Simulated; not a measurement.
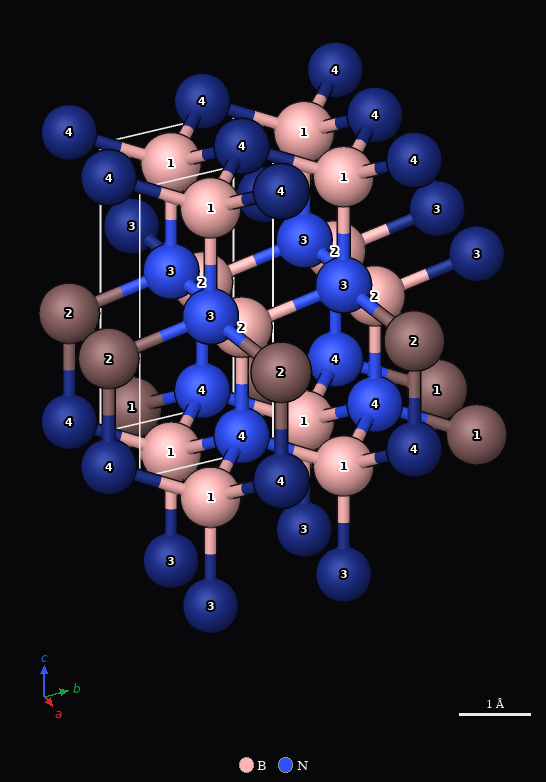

The structure as given in the input (ball-and-stick view of the cell of the calculation, repeated 2 × 2 × 1, seen slightly off an axis; neighbours outside the cell are drawn fainter; atoms are numbered from 1 in the order of the input). An atom can appear more than once, as a periodic image.

## BN: single-point calculation

The run: single-point calculation of BN (4 atoms in the cell). Method and program: DFT r2SCAN, scalar-relativistic, plane waves, PAW, no spin polarisation.

The structure derives from a Materials Project entry. Figures and captions count atoms from 1; the log counts them from 0 in places.

## Input file
```yaml
crystal:
  lattice:
    - [2.5539396017, 0.0, 0.0]
    - [-1.2769698009, 2.2117765748, 0.0]
    - [0.0, 0.0, 4.226855]
  atoms:
    - { symbol: B, position: [0.66666667, 0.33333333, 0.999724] }
    - { symbol: B, position: [0.33333333, 0.66666667, 0.499724] }
    - { symbol: "N", position: [0.66666667, 0.33333333, 0.625276] }
    - { symbol: "N", position: [0.33333333, 0.66666667, 0.125276] }
basis:
  ecutwfc: 500
kpoints:
  mp_grid: { grid: [12, 12, 4] }
hamiltonian:
  xc: r2scan
scf:
  occupations: { method: gaussian, width: 0.1 }
output:
  forces: true
  stress: true
  eigenvalues: true
```

Launch command:
```bash
dft run input.yaml --threads 2 --pin off --max-ram 5120MiB --backend cpu --events-out ev --progress --plain --runs-dir out
```

## What the program printed
```
Engine: dft, x86_64-unknown-linux-gnu
Pseudopotentials: kind: paw
Pseudopotential: B, paw, valence charge 3, recommended cutoff 500 eV (meta_gga), B.paw
Pseudopotential: N, paw, valence charge 5, recommended cutoff 500 eV (meta_gga), N.paw
Functional definition: r2SCAN
  parameter k0 = 0.174
  parameter k1 = 0.065
  parameter a1 = 4.9479
  exchange = r2scan_x(k0 = k0, k1 = k1, a1 = a1)
  correlation = r2scan_c
Crystal: 4 atoms, lattice volume = 23.876 Å³
Basis set: ecut = 500 eV, 591 PW (Γ), exchange–correlation on 80×80×128 points (64 copies of the dense FFT grid, shifted against one another)
Bands: 12, of which v1, the nominal top of the filled ones, is band 8 counted from 1 (7 counted from 0)
Symmetry: 12 space group operations
Space group: P63mc (ITA 186), of the structure as read, at distance tolerance 2.9e-5 Å
k-points: 57 of 576 (time reversal used)
Non-local potential: B, projectors of the file, l = 0: 2, l = 1: 2, l = 2: 1
Non-local potential: N, projectors of the file, l = 0: 2, l = 1: 2, l = 2: 1
PAW form: soft (Blöchl's): semilocal exchange-correlation on the pseudo side does not see the compensation charge
PAW frozen core: B, regenerated for the run's functional (the file was generated under x = pbe(κ = 0.804, μ = 0.2195149727645171), c = pbe(β = 0.06672455060314922))
PAW frozen core: N, regenerated for the run's functional (the file was generated under x = pbe(κ = 0.804, μ = 0.2195149727645171), c = pbe(β = 0.06672455060314922))
PAW one-centre angular grid: B, 302 points (default); XC on 160 Gauss nodes
PAW one-centre angular grid: N, 302 points (default); XC on 160 Gauss nodes
Initial density: superposition of atomic densities (neutral atoms: chi_scale 0, normalization atom), corrected by the library's trained network
Initial wavefunctions: pseudopotential atomic-orbital guess
Functional: x = r2scan, c = r2scan; τ floored in thin density (d = 2e-4 eV/Å³)
SCF iter   1: F=—  HF=-1087.746750 eV  |F-HF|=—  |Δ(HF+E_count)|=         —  Δρ=1.02e-2  dr2=1.67e-2  dr2_τ=6.27e-1  ethr=1.77e-3  ⟨swp⟩=5.9  Hψ=3939  notcnv=0
preconditioner: auto → none  [insulator: Δε(μ)=5.740 eV  Ē_g=18.669 eV  σ=0.100 eV  W_gap=1.00  n_scr=2 (ndim 8)  ℏωp=30.4 eV  f_vac=0.000  D(μ)=0.00/eV (n_scr^D=0)  ε∞_Penn≈3.7]
SCF iter   2: F=—  HF=-1087.931376 eV  |F-HF|=—  |Δ(HF+E_count)|=   1.85e-1  Δρ=6.33e-3  dr2=3.79e-3  dr2_τ=2.58e-4  ethr=1.04e-4  ⟨swp⟩=2.0  Hψ=1824  notcnv=0
SCF iter   3: F=—  HF=-1087.931795 eV  |F-HF|=—  |Δ(HF+E_count)|=   4.19e-4  Δρ=5.32e-4  dr2=2.83e-5  dr2_τ=4.08e-5  ethr=2.37e-5  ⟨swp⟩=2.0  Hψ=1129  notcnv=0
SCF iter   4: F=—  HF=-1087.931813 eV  |F-HF|=—  |Δ(HF+E_count)|=   1.78e-5  Δρ=1.05e-4  dr2=1.03e-6  dr2_τ=1.35e-7  ethr=1.77e-7  ⟨swp⟩=2.2  Hψ=1140  notcnv=0
SCF iter   5: F=—  HF=-1087.931813 eV  |F-HF|=—  |Δ(HF+E_count)|=   4.60e-7  Δρ=3.92e-5  dr2=3.12e-7  dr2_τ=1.87e-8  ethr=6.44e-9  ⟨swp⟩=2.0  Hψ=1128  notcnv=0
SCF iter   6: F=-1087.931813 eV  HF=-1087.931813 eV  |F-HF|=6.64e-10  |Δ(HF+E_count)|=   3.02e-8  Δρ=6.46e-6  dr2=2.93e-9  dr2_τ=5.75e-10  ethr=6.25e-10  ⟨swp⟩=5.0  Hψ=3194  notcnv=0
SCF 1 converged in 6 iterations: F = -1087.931813 eV  dr2 = 2.93e-9
  greatest PAW one-centre occupation: 0.796 electrons in one spin orbital (limit 2), on the N atom at site 2 (counted from 0), in its partial waves of l = 0
```

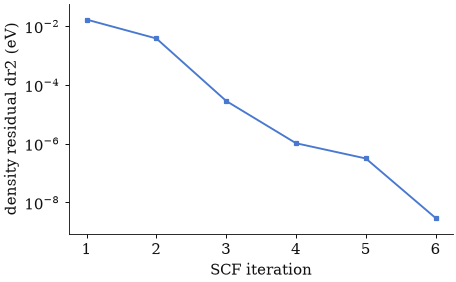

Convergence of the self-consistent field: density residual dr2 against the SCF iteration. The residual falls at every step.

```
SCF converged after 6 iterations
Free energy (F): -1087.931813 eV
Harris-Foulkes:  -1087.931813 eV  (|F-HF|=6.64e-10)
Internal energy: -1087.931813 eV  (E = F + TS)
E sigma→0 (E₀):  -1087.931813 eV
Fermi energy:    13.879217 eV
--- Per-component energies (eV) ---
  E_band       = 42.071433
  E_kinetic    = 370.705245
  E_local      = -354.348435  (includes V_loc(G=0)·N_el)
  E_nonlocal   = 111.553504
  E_hartree    = 100.707887
  E_xc         = -184.336904
  E_vxc        = -255.123402  (∫ρ·V_xc dr)
  E_paw        = -418.785699  (= ΣΔE_a)
  E_vpaw       = -46.112960  (= ΣTr[D̂ρ^β])
  E_aug_tail   = 0.000046  (compensation charges beyond the density's cutoff)
  E_vtau       = 13.981487  (kinetic-family band-sum trace: ∫τ·v_τ [+ j·A + Jᵃ·Aᵃ] dr)
  E_ewald      = -713.331445
  E_core_change = -0.096013  (= ΣΔE_core)
  E_smearing   = -0.000000  (= −TS)
  E_closure    = 0.000000  (closes the sum)
  Σ components = -1087.931813   (vs F -1087.931813, Δ=0.00e0)
--- Forces (eV/Å), atoms counted from 1 ---
  atom   1  B      0.00000000     0.00000000     0.02507301
  atom   2  B     -0.00000000    -0.00000000     0.02507301
  atom   3  N     -0.00000000    -0.00000000    -0.02507997
  atom   4  N      0.00000000     0.00000000    -0.02507997
  max |Σ_I F_I| component: 1.39e-5 eV/Å
--- Stress (GPa, compression-positive) ---
       -4.515984      -0.000000       0.000000
       -0.000000      -4.515984       0.000000
        0.000000       0.000000      -5.187661
  P = ⅓ Tr σ = -4.7399 GPa (-47.399 kbar)
--- Band table (eV; the first three rows and the last of 57) ---
  k-point 0: bands = ["-10.3458", "-6.1729", "-0.2092", "8.8249", "8.8249", "10.7235", "11.0015", "11.0015", "20.0645", "20.0645", "20.2416", "21.0579"]
  k-point 1: bands = ["-9.9637", "-7.2440", "1.5447", "8.8007", "9.0929", "9.0929", "10.6174", "10.6174", "20.5099", "20.5099", "20.9412", "21.0794"]
  k-point 2: bands = ["-8.8577", "-8.8577", "5.0812", "5.0812", "9.7993", "9.7993", "9.7993", "9.7993", "21.1349", "21.1349", "21.6579", "21.6579"]
  k-point 56: bands = ["-4.8556", "-4.8556", "1.8506", "1.8506", "3.1238", "3.1238", "7.8781", "7.8781", "20.9390", "20.9390", "21.9015", "21.9015"]
```

## Key numbers

| quantity | value |
| --- | --- |
| outcome | converged |
| space group (tolerance 0.01 Å) | P6₃mc (186) |
| electrons treated | 16 |
| free energy | −1087.9318 eV |
| Fermi energy | 13.879 eV |
| gap on the k-point mesh | 5.76 eV |
| pressure | −4.74 GPa |
| largest force (length of the vector) | 0.025 eV/Å |
| hardware | 2 threads of Intel Xeon @ 2.50GHz (Skylake/Cascade Lake), 189 GiB of memory available, shared host |
| wall time | 4.2 s (CPU time 7.5 s) |
| peak memory | 0.38 GiB |
